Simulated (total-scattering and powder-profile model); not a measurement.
# How far must one measure? G(r) of SrMnO₃ and the range of Q

SrMnO₃, orthorhombic, space group C222₁ (No. 20); a = 5.551 Å, b = 9.573 Å and c = 9.289 Å (computed by DFT). G(r) was computed from the structure for neutrons, with the data cut at Q = 8, 16 and 25 Å⁻¹.

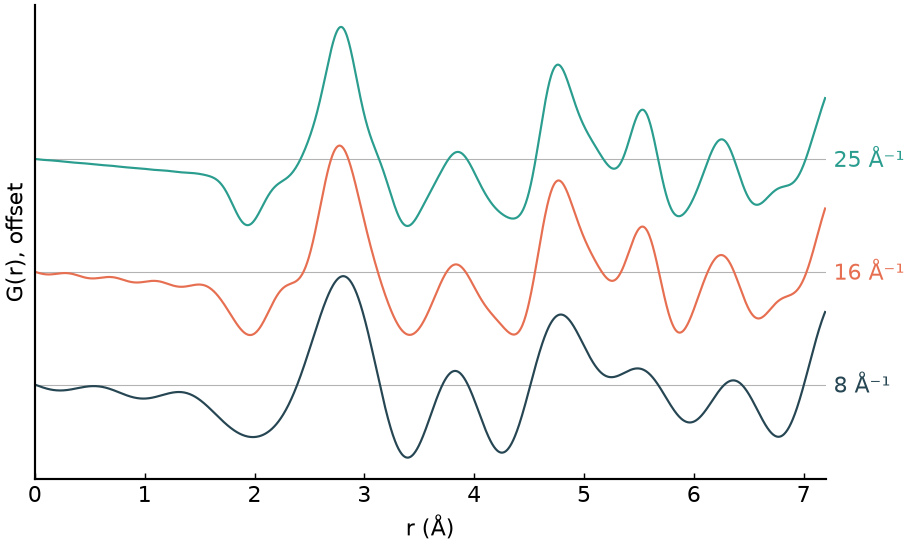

Two distances can be told apart only if they differ by about π/Q_max, which is 0.39 Å at 8 Å⁻¹ and 0.13 Å at 25 Å⁻¹. Thermal motion sets another limit: the pairs at the first distance alone give a peak about 0.29 Å wide, however far the data go. The cut also leaves ripples around every peak, with a period of about 2π/Q_max, 0.79 Å in the lowest curve. They are no distances, though they look like small peaks. The run says nothing on whether this crystal structure is the stable one.
